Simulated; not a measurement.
**As2H (doublet): one geometry, many settings at a displaced geometry (v1)**

Aim: run As2H (doublet) at one geometry under a spread of methods and options, and see what each costs and gives.

Program: an electronic-structure code, Gaussian basis. Level of theory: the settings change from run to run. These are calculated values, not measurements.

20 further runs of the same task are left out: 9 that didn't finish, 11 set aside as unsound or not needed. Runs told in other sessions of the task aren't counted.

### 1 The geometry

The geometry is a PBE0/def2-TZVP stationary point (not a proven minimum) with its atoms shifted at random (size 0.040 Å). No spin-orbit coupling is included. The filled d shell of As may be among the frozen orbitals whatever the setting's name suggests.

3 atoms, charge 0, spin multiplicity 2.

Atoms are counted from 1 here; the program's logs count them from 0.

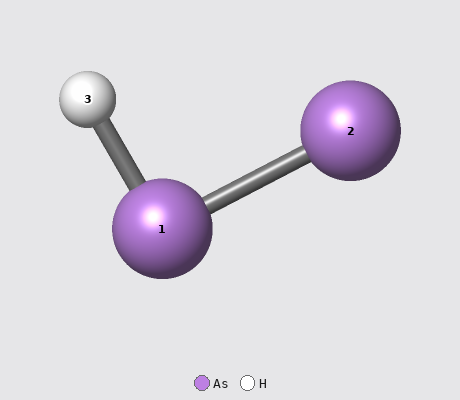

The geometry (arsenic purple, hydrogen white); atoms are numbered from 1 in the order of the file.

Coordinates:

```xyz
3
charge 0, multiplicity 2
As    0.00010   -0.02770    1.10841
As   -0.00073    0.00695   -1.12459
H     0.04723    1.54293    1.20216
```

### 2 MP2 on ROHF/cc-pVDZ

The input, in.yaml:

```yaml
crystal:
  periodic: [false, false, false]
  atoms:
    - {symbol: As, position_ang: [0.000099, -0.027703, 1.108415]}
    - {symbol: As, position_ang: [-0.000734, 0.006946, -1.124588]}
    - {symbol: H, position_ang: [0.047230, 1.542926, 1.202161]}
basis:
  gaussian: {orbitals: cc-pVDZ}
magnetization: {spin_polarized: false, initial_magnetization: 1}
correlation: {method: mp2, electrons: outside_noble_gas}
```

Launch:

```bash
$ dft run in.yaml --threads 1 --pin off --events-out ev --progress --plain --max-ram 2393MiB
```

Log:

```text
Functional definition: HF
  name "HF"
  cite "Fock, Z. Phys. 61, 126 (1930) doi:10.1007/BF01340294"
  parent pbe
  exchange = exact_x
  correlation = 0
702 factors; integrals over basis functions are off by at most 1.2e-3 eV
mean field evaluation 1: about -121604.4922 eV, gradient 6.8e0 eV
mean field evaluation 2: about -121604.4934 eV, gradient 6.8e0 eV
mean field evaluation 4: about -121604.9919 eV, gradient 1.0e0 eV
mean field evaluation 8: about -121604.9975 eV, gradient 4.1e-4 eV
mean field evaluation 16: about -121604.9689 eV, gradient 1.1e0 eV
mean field evaluation 32: about -121603.5285 eV, gradient 2.4e-2 eV
mean field -121604.99749522 eV, -4468.9012311215 hartree, gradient 2.4e-6 eV, S^2 0.750000; 7 other end points of the search recorded, 0 dependent functions left out
mean field evaluation 64: about -121604.5014 eV, gradient 5.9e0 eV
unrestricted determinant -121605.59731425 eV, -4468.9232740643 hartree, S^2 1.3977
28 core orbitals not correlated: weight in the atoms' cores, before any rotation towards them, 1.000 or more for the frozen orbitals, at most 0.000 for the correlated occupied ones
reference -121604.99749522 eV, -4468.9012311215 hartree; 6, 5 occupied and 25, 26 virtual orbitals, 702 factors
second order -5.28867201 eV of doubles, -0.06555998 eV of singles
Total energy: -121610.35172721 eV, -4469.0979955181 hartree
```

Wall time 7 s (1 thread of Arm Neoverse V1, shared host).

### 3 MRCISD+Q(3,2)/STO-3G

Edit in.yaml of step 2 so:

```diff
@@ -7,4 +7,4 @@
 basis:
-  gaussian: {orbitals: cc-pVDZ}
+  gaussian: {orbitals: STO-3G}
 magnetization: {spin_polarized: false, initial_magnetization: 1}
-correlation: {method: mp2, electrons: outside_noble_gas}
+correlation: {method: fic_mrcisd_q, electrons: all, active_space: {window: {electrons: 3, orbitals: 2}, states: [{multiplicity: 2, weights: [0.5, 0.5]}]}}
```

Launched as before.

Log:

```text
Functional definition: HF
  name "HF"
  cite "Fock, Z. Phys. 61, 126 (1930) doi:10.1007/BF01340294"
  parent pbe
  exchange = exact_x
  correlation = 0
455 factors; integrals over basis functions are off by at most 4.1e-8 eV
mean field evaluation 1: about -120249.8082 eV, gradient 4.2e0 eV
mean field evaluation 2: about -120249.8171 eV, gradient 4.2e0 eV
mean field evaluation 4: about -120250.0183 eV, gradient 8.0e-1 eV
mean field evaluation 8: about -120250.0225 eV, gradient 2.5e-6 eV
mean field evaluation 16: about -120250.0225 eV, gradient 1.0e-4 eV
mean field evaluation 32: about -120248.2269 eV, gradient 7.4e-3 eV
mean field evaluation 64: about -120245.9980 eV, gradient 5.8e0 eV
mean field -120250.02254761 eV, -4419.1068202319 hartree, gradient 2.8e-6 eV, S^2 0.750000; 10 other end points of the search recorded, 0 dependent functions left out
reference -120250.02254761 eV, -4419.1068202319 hartree; 34, 33 occupied and 3, 4 virtual orbitals, 455 factors
state -120249.80344499 eV, -4419.0987683590 hartree
state -120247.57477498 eV, -4419.0168662470 hartree
contracted CI cycle   1: correlation 0.00000000 eV, 0.0000000000 hartree, residual 8.84e0 eV
contracted CI cycle   2: correlation -2.41656255 eV, -0.0888070357 hartree, residual 2.55e0 eV
contracted CI cycle   3: correlation -2.73309808 eV, -0.1004395017 hartree, residual 1.24e0 eV
contracted CI cycle   4: correlation -2.81790506 eV, -0.1035561009 hartree, residual 6.61e-1 eV
contracted CI cycle   5: correlation -2.83435428 eV, -0.1041605985 hartree, residual 2.45e-1 eV
contracted CI cycle   6: correlation -2.83640775 eV, -0.1042360623 hartree, residual 7.52e-2 eV
contracted CI cycle   7: correlation -2.83658804 eV, -0.1042426876 hartree, residual 2.96e-2 eV
contracted CI cycle   8: correlation -2.83661040 eV, -0.1042435094 hartree, residual 1.14e-2 eV
contracted CI cycle   9: correlation -2.83661266 eV, -0.1042435924 hartree, residual 4.76e-3 eV
contracted CI cycle  10: correlation -2.83661305 eV, -0.1042436068 hartree, residual 2.10e-3 eV
state -120249.80344499 eV, -4419.0987683590 hartree; corrected -120253.12759118 eV, -4419.2209284784 hartree
contracted CI cycle   1: correlation 0.00000000 eV, 0.0000000000 hartree, residual 7.77e0 eV
contracted CI cycle   2: correlation -2.00875821 eV, -0.0738205026 hartree, residual 2.07e0 eV
contracted CI cycle   3: correlation -2.16187948 eV, -0.0794476055 hartree, residual 7.82e-1 eV
contracted CI cycle   4: correlation -2.18974017 eV, -0.0804714670 hartree, residual 7.56e-1 eV
contracted CI cycle   5: correlation -2.20884487 eV, -0.0811735516 hartree, residual 7.26e-1 eV
contracted CI cycle   6: correlation -2.22994263 eV, -0.0819488802 hartree, residual 6.89e-1 eV
contracted CI cycle   7: correlation -2.24652133 eV, -0.0825581363 hartree, residual 4.74e-1 eV
contracted CI cycle   8: correlation -2.25015259 eV, -0.0826915826 hartree, residual 2.54e-1 eV
contracted CI cycle   9: correlation -2.25146270 eV, -0.0827397283 hartree, residual 1.37e-1 eV
contracted CI cycle  10: correlation -2.25194793 eV, -0.0827575599 hartree, residual 9.75e-2 eV
contracted CI cycle  11: correlation -2.25214928 eV, -0.0827649595 hartree, residual 5.97e-2 eV
contracted CI cycle  12: correlation -2.25223192 eV, -0.0827679963 hartree, residual 3.83e-2 eV
contracted CI cycle  13: correlation -2.25225389 eV, -0.0827688039 hartree, residual 1.56e-2 eV
contracted CI cycle  14: correlation -2.25225911 eV, -0.0827689957 hartree, residual 6.79e-3 eV
contracted CI cycle  15: correlation -2.25226008 eV, -0.0827690312 hartree, residual 3.74e-3 eV
contracted CI cycle  16: correlation -2.25226028 eV, -0.0827690388 hartree, residual 1.45e-3 eV
contracted CI cycle  17: correlation -2.25226034 eV, -0.0827690408 hartree, residual 9.36e-4 eV
contracted CI cycle  18: correlation -2.25226036 eV, -0.0827690415 hartree, residual 7.14e-4 eV
contracted CI cycle  19: correlation -2.25226037 eV, -0.0827690420 hartree, residual 5.61e-4 eV
contracted CI cycle  20: correlation -2.25226038 eV, -0.0827690424 hartree, residual 5.70e-4 eV
contracted CI cycle  21: correlation -2.25226039 eV, -0.0827690426 hartree, residual 3.03e-4 eV
contracted CI cycle  22: correlation -2.25226039 eV, -0.0827690427 hartree, residual 1.46e-4 eV
state -120247.57477498 eV, -4419.0168662470 hartree; corrected -120250.46716325 eV, -4419.1231595554 hartree
Total energy: -120251.79737722 eV, -4419.1720440169 hartree
```

It took 4 s on 1 thread of Arm Neoverse V1, shared host.

From the report: 1 determinant; active occupations (of the averaged states) 1.50, 1.50.

### 4 HF (ROHF)/cc-pVDZ

The input, in.yaml:

```yaml
crystal:
  periodic: [false, false, false]
  atoms:
    - {symbol: As, position_ang: [0.000099, -0.027703, 1.108415]}
    - {symbol: As, position_ang: [-0.000734, 0.006946, -1.124588]}
    - {symbol: H, position_ang: [0.047230, 1.542926, 1.202161]}
basis:
  gaussian: {orbitals: cc-pVDZ}
magnetization: {spin_polarized: false, initial_magnetization: 1}
hamiltonian: {xc: hf}
output: {orbitals: {seedname: orbitals}}
```

Launched as before.

Log:

```text
Functional definition: HF
  name "HF"
  cite "Fock, Z. Phys. 61, 126 (1930) doi:10.1007/BF01340294"
  parent pbe
  exchange = exact_x
  correlation = 0
702 factors; integrals over basis functions are off by at most 1.2e-3 eV
mean field evaluation 1: about -121604.4922 eV, gradient 6.8e0 eV
mean field evaluation 2: about -121604.4934 eV, gradient 6.8e0 eV
mean field evaluation 4: about -121604.9919 eV, gradient 1.0e0 eV
mean field evaluation 8: about -121604.9975 eV, gradient 4.1e-4 eV
mean field evaluation 16: about -121604.5772 eV, gradient 2.2e0 eV
mean field evaluation 32: about -121589.8453 eV, gradient 1.7e1 eV
mean field evaluation 64: about -121604.9975 eV, gradient 6.7e-6 eV
mean field -121604.99749522 eV, -4468.9012311215 hartree, gradient 6.7e-6 eV, S^2 0.750000; 1 other end points of the search recorded, 0 dependent functions left out
reference -121604.99749522 eV, -4468.9012311215 hartree; 34, 33 occupied and 25, 26 virtual orbitals, 702 factors
Total energy: -121604.99749522 eV, -4468.9012311215 hartree
```

Wall time 3.2 s (1 thread of Arm Neoverse V1, shared host).

### 5 CASSCF(1,2)/cc-pVDZ

Edit in.yaml of step 4 so:

```diff
@@ -9,3 +9,2 @@
 magnetization: {spin_polarized: false, initial_magnetization: 1}
-hamiltonian: {xc: hf}
-output: {orbitals: {seedname: orbitals}}
+correlation: {active_space: {window: {electrons: 1, orbitals: 2}}}
```

The command is unchanged.

Log:

```text
Functional definition: HF
  name "HF"
  cite "Fock, Z. Phys. 61, 126 (1930) doi:10.1007/BF01340294"
  parent pbe
  exchange = exact_x
  correlation = 0
702 factors; integrals over basis functions are off by at most 1.2e-3 eV
mean field evaluation 1: about -121604.4922 eV, gradient 6.8e0 eV
mean field evaluation 2: about -121604.4934 eV, gradient 6.8e0 eV
mean field evaluation 4: about -121604.9919 eV, gradient 1.0e0 eV
mean field evaluation 8: about -121604.9975 eV, gradient 4.1e-4 eV
mean field evaluation 16: about -121604.9689 eV, gradient 1.1e0 eV
mean field evaluation 32: about -121603.5285 eV, gradient 2.4e-2 eV
mean field -121604.99749522 eV, -4468.9012311215 hartree, gradient 2.4e-6 eV, S^2 0.750000; 7 other end points of the search recorded, 0 dependent functions left out
reference -121604.99749522 eV, -4468.9012311215 hartree; 34, 33 occupied and 25, 26 virtual orbitals, 702 factors
state -121604.99749522 eV, -4468.9012311215 hartree
Total energy: -121604.99749522 eV, -4468.9012311215 hartree
```

Run time: 9.5 s. Hardware: 1 thread of Arm Neoverse V1, shared host.

From the report: 2 determinants; active occupations 1.00, 0.00. With so small a space the active step adds no correlation: the energy is the mean field's.

### 6 CCSD on UHF/def2-SVP

The input, in.yaml:

```yaml
crystal:
  periodic: [false, false, false]
  atoms:
    - {symbol: As, position_ang: [0.000099, -0.027703, 1.108415]}
    - {symbol: As, position_ang: [-0.000734, 0.006946, -1.124588]}
    - {symbol: H, position_ang: [0.047230, 1.542926, 1.202161]}
basis:
  gaussian: {orbitals: def2-SVP}
magnetization: {spin_polarized: true, initial_magnetization: 1}
correlation: {method: ccsd, electrons: outside_noble_gas}
accuracy: high
```

Same command.

Log:

```text
Functional definition: HF
  name "HF"
  cite "Fock, Z. Phys. 61, 126 (1930) doi:10.1007/BF01340294"
  parent pbe
  exchange = exact_x
  correlation = 0
1217 factors; integrals over basis functions are off by at most 4.8e-9 eV
mean field evaluation 1: about -121590.9385 eV, gradient 6.0e0 eV
mean field evaluation 2: about -121590.9563 eV, gradient 6.0e0 eV
mean field evaluation 4: about -121591.5594 eV, gradient 1.1e0 eV
mean field evaluation 8: about -121591.5621 eV, gradient 4.8e-1 eV
mean field evaluation 16: about -121592.0568 eV, gradient 1.1e-6 eV
mean field evaluation 32: about -121592.0568 eV, gradient 6.0e-8 eV
mean field evaluation 64: about -121591.5431 eV, gradient 2.6e-2 eV
mean field evaluation 96: about -121589.7937 eV, gradient 2.7e0 eV
mean field evaluation 128: about -121589.9641 eV, gradient 1.4e0 eV
mean field evaluation 160: about -121587.0099 eV, gradient 1.3e1 eV
mean field evaluation 192: about -121590.0151 eV, gradient 1.2e0 eV
mean field evaluation 224: about -121589.7445 eV, gradient 1.9e-3 eV
mean field evaluation 256: about -121590.5897 eV, gradient 9.0e-4 eV
mean field evaluation 288: about -121588.2966 eV, gradient 4.1e-3 eV
mean field evaluation 320: about -121588.3064 eV, gradient 8.6e-2 eV
mean field evaluation 352: about -121587.9218 eV, gradient 9.1e0 eV
mean field evaluation 384: about -121589.9868 eV, gradient 1.3e0 eV
mean field evaluation 416: about -121588.3065 eV, gradient 1.0e-2 eV
mean field evaluation 448: about -121588.9783 eV, gradient 4.2e-1 eV
mean field evaluation 480: about -121588.6830 eV, gradient 2.4e0 eV
mean field evaluation 512: about -121589.0207 eV, gradient 2.9e-2 eV
mean field evaluation 544: about -121585.8194 eV, gradient 9.2e0 eV
mean field evaluation 576: about -121590.5896 eV, gradient 4.0e-2 eV
mean field evaluation 608: about -121590.1153 eV, gradient 1.5e-4 eV
mean field evaluation 640: about -121588.7948 eV, gradient 4.2e-2 eV
mean field evaluation 672: about -121588.8173 eV, gradient 3.5e0 eV
mean field evaluation 704: about -121588.8885 eV, gradient 1.2e-3 eV
mean field evaluation 736: about -121588.2960 eV, gradient 1.3e-1 eV
mean field evaluation 768: about -121590.5897 eV, gradient 6.9e-3 eV
mean field evaluation 800: about -121590.0991 eV, gradient 7.8e-2 eV
mean field evaluation 832: about -121591.5431 eV, gradient 1.4e-3 eV
mean field -121592.05682239 eV, -4468.4256701667 hartree, gradient 2.4e-8 eV, S^2 1.397996; 17 other end points of the search recorded, 0 dependent functions left out
determinant -121592.05682239 eV, -4468.4256701667 hartree, with singles and doubles -121597.70390502 eV, -4468.6331966254 hartree
determinant -121591.68289980 eV, -4468.4119287648 hartree, with singles and doubles -121597.61553924 eV, -4468.6299492429 hartree
determinant -121590.58971425 eV, -4468.3717549369 hartree, with singles and doubles -121595.76811031 eV, -4468.5620574822 hartree
determinant -121590.11526428 eV, -4468.3543192222 hartree, with singles and doubles -121595.95566060 eV, -4468.5689498280 hartree
determinant -121589.74450394 eV, -4468.3406940309 hartree, with singles and doubles -121595.45805895 eV, -4468.5506633048 hartree
determinant -121589.02081497 eV, -4468.3140989519 hartree, with singles and doubles -121594.56749600 eV, -4468.5179357201 hartree
determinant -121588.98010689 eV, -4468.3126029573 hartree, with singles and doubles -121594.79451438 eV, -4468.5262784915 hartree
determinant -121588.97314705 eV, -4468.3123471879 hartree, with singles and doubles -121594.51290268 eV, -4468.5159294524 hartree
determinant -121588.88852392 eV, -4468.3092373454 hartree, with singles and doubles -121594.43956945 eV, -4468.5132345058 hartree
determinant -121588.79475005 eV, -4468.3057912191 hartree, with singles and doubles -121594.92706347 eV, -4468.5311495806 hartree
determinant -121592.05682239 eV, -4468.4256701667 hartree, with singles and doubles -121597.70801500 eV, -4468.6333476645 hartree
determinant -121591.68289980 eV, -4468.4119287648 hartree, with singles and doubles -121597.63571587 eV, -4468.6306907204 hartree
determinant -121591.54309862 eV, -4468.4067911661 hartree, with singles and doubles -121597.71514879 eV, -4468.6336098263 hartree
determinant -121591.54309862 eV, -4468.4067911661 hartree, with singles and doubles -121597.70507078 eV, -4468.6332394664 hartree
28 core orbitals not correlated: weight in the atoms' cores, before any rotation towards them, 1.000 or more for the frozen orbitals, at most 0.000 for the correlated occupied ones
reference -121592.05682239 eV, -4468.4256701667 hartree; 6, 5 occupied and 35, 36 virtual orbitals, 1217 factors
second order -4.53715403 eV of doubles, -0.00000000 eV of singles
cycle   1  -5.65119314 eV  change   -5.3e-7 eV  update   3.5e-6
cycle   2  -5.65119592 eV  change   -2.8e-6 eV  update   2.5e-6
cycle   3  -5.65119667 eV  change   -7.5e-7 eV  update   1.0e-6
cycle   4  -5.65119769 eV  change   -1.0e-6 eV  update   5.7e-7
cycle   5  -5.65119809 eV  change   -4.0e-7 eV  update   3.0e-7
cycle   6  -5.65119856 eV  change   -4.7e-7 eV  update   1.9e-7
cycle   7  -5.65119891 eV  change   -3.5e-7 eV  update   1.1e-7
cycle   8  -5.65119899 eV  change   -8.6e-8 eV  update   6.2e-8
cycle   9  -5.65119909 eV  change   -1.0e-7 eV  update   5.5e-8
cycle  10  -5.65119917 eV  change   -7.2e-8 eV  update   3.7e-8
cycle  11  -5.65119911 eV  change    6.0e-8 eV  update   1.2e-7
cycle  12  -5.65119907 eV  change    3.8e-8 eV  update   4.7e-8
cycle  13  -5.65119907 eV  change    3.0e-9 eV  update   2.3e-8
cycle  14  -5.65119905 eV  change    1.3e-8 eV  update   1.0e-8
cycle  15  -5.65119905 eV  change   8.8e-10 eV  update   4.4e-9
cycle  16  -5.65119905 eV  change   -1.1e-9 eV  update   2.0e-9
cycle  17  -5.65119905 eV  change    2.0e-9 eV  update   1.3e-9
cycle  18  -5.65119905 eV  change    1.3e-9 eV  update  6.3e-10
Total energy: -121597.70802144 eV, -4468.6333479013 hartree
```

It took 78 s on 1 thread of Arm Neoverse V1, shared host.

From the report: ⟨S²⟩ of the determinant 1.398 (pure doublet: 0.75); correlation -5.6512 eV; T1 0.068; largest double amplitude 0.19. The determinant of CCSD (⟨S²⟩ 1.40) is far from a pure spin state, so its energy mixes those of several spin states; that is harmless only where they are near-degenerate.

### 7 All runs side by side

Where basis and cores are those of an earlier RCCSDT(Q)/cc-pVDZ run (-121611.5083 eV), and the records show the same count of frozen orbitals and kind of state, the miss against it is given; a blank cell means that this couldn't be shown.

```
                                        level         correlated  functions   energy (eV)  from RCCSDT(Q) (meV)   time
                          MP2 on ROHF/cc-pVDZ  outside noble gas         59  -121610.3517                1156.5    7 s
MRCISD+Q(3,2)/STO-3G (mean of several states)                all         37  -120251.7974                          4 s
                            HF (ROHF)/cc-pVDZ                            59  -121604.9975                6510.8  3.2 s
                          CASSCF(1,2)/cc-pVDZ                            59  -121604.9975                6510.8  9.5 s
                         CCSD on UHF/def2-SVP  outside noble gas         69  -121597.7080                         78 s
```

### 8 What came out

```
quantity                       value
    runs                           5
quickest    HF (ROHF)/cc-pVDZ, 3.2 s
 slowest  CCSD on UHF/def2-SVP, 78 s
```

In words: Total energies in different bases, with other cores or another treatment of relativity can't be set against each other. «valence» and «outside noble gas» are the program's key words; the logs give how many orbitals each freezes, and for Ga to Kr the 3d shell needn't follow the word's plain sense. CCSD on UHF/def2-SVP took 24 times as long as HF (ROHF)/cc-pVDZ; the jobs differ in more than the method. Hartree-Fock, CASSCF and CASCI lack dynamic correlation by design.
